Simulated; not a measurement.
# As (R-3m, 2 atoms in the cell): optical mode 1 Eg against strain, fitted and tested on a withheld row

The database entry behind the starting cell differs from later determinations by our own check (old inner coordinate), so it need not match the best structure at ambient conditions.

System: As (R-3m, 2 atoms in the cell), 2 As in the cell. From the study “As (R-3m, 2 atoms in the cell) under biaxial strain in the (0001) plane, that of a and b”.

Method: DFT LDA, scalar-relativistic, plane waves, PAW; PAW set soft_1. Settings shared by all rows: cutoff 420 eV, 15×15×15 k-mesh. These are harmonic frequencies at zero temperature: anharmonic shifts, linewidths and thermal expansion are left out. The PAW files were made for PBE; the program adapts parts of them to the functional of the run, but their partial waves stay those of PBE, an approximation that was not tested in this session. Only the zone centre was solved, so an instability at another wavevector cannot show here.

Optical modes are counted from below at rest and tracked from member to member by their patterns, and modes that stay within 0.3 cm⁻¹ of each other stand once; labels, where given, are those at rest; the edges not held and the atoms are relaxed in each cell; all runs use 15×15×15 k points and Methfessel-Paxton smearing of 0.2 eV.

The table, with one value held back:

```csv
strain (%),optical mode 1 Eg (cm⁻¹)
-4,199.63
-3,188.56
-2,181.38
-1,172.46
0,163.01
1,153.51
2,?
3,128.82
4,112.40
```

Q: What optical mode 1 Eg should the row at strain = 2 % hold? Fit a suitable law to the other rows.

**Law.** A mode that keeps its pattern shifts smoothly with strain, linearly at first; a cubic holds the slope and its change. In symbols, ω = c0 + c1 x + c2 x² + c3 x³, x in %, with optical mode 1 Eg in cm⁻¹.

**Fit.** Least squares on 8 rows gives c0 = 163.344, c1 = -9.1922, c2 = -0.46782 and c3 = -0.10425.

```csv
strain (%),computed,fit,computed − fit
-4,199.63,199.300,0.330
-3,188.56,189.525,-0.965
-2,181.38,180.691,0.689
-1,172.46,172.173,0.287
0,163.01,163.344,-0.334
1,153.51,153.580,-0.070
3,128.82,128.742,0.078
4,112.40,112.418,-0.018
```

At zero strain the mode shifts by -9.19 cm⁻¹, or -5.63 %, for each percent of strain.

**Prediction.** At strain = 2 % the law predicts 142.254 cm⁻¹. The computed value is 142.38 cm⁻¹, 0.126 above the prediction (0.1 % of it). The row lies between fitted rows, so this is an interpolation. The miss is smaller than the rms residual of the fit, 0.464.

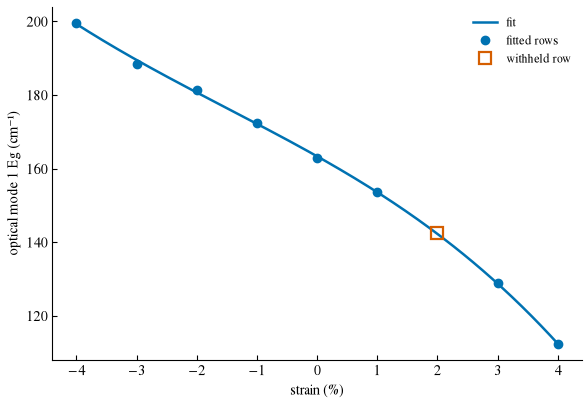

The rows, the fitted law and the withheld row.

Wall times in the study that this comes from, which may hold more runs than are used here (LDA, As, 2 atoms, k-mesh 15×15×15, cutoff 420 eV), all on 4 threads of Arm Neoverse V1, shared host:

| run | runs | wall time |
| --- | --- | --- |
| cell relaxation | 10 | 16 to 28 s each |
| DFPT phonons | 9 | 59 to 60 s each |

[Logs are printed without paths, hosts, clocks, repeated set-up lines and the standing remarks that a program may print on its own settings, such as how far it seeks lower states.]

[Hosts, paths, dates, database ids (printed as entryN), source tags and the programs' standing remarks are cut or masked in the printed files.]
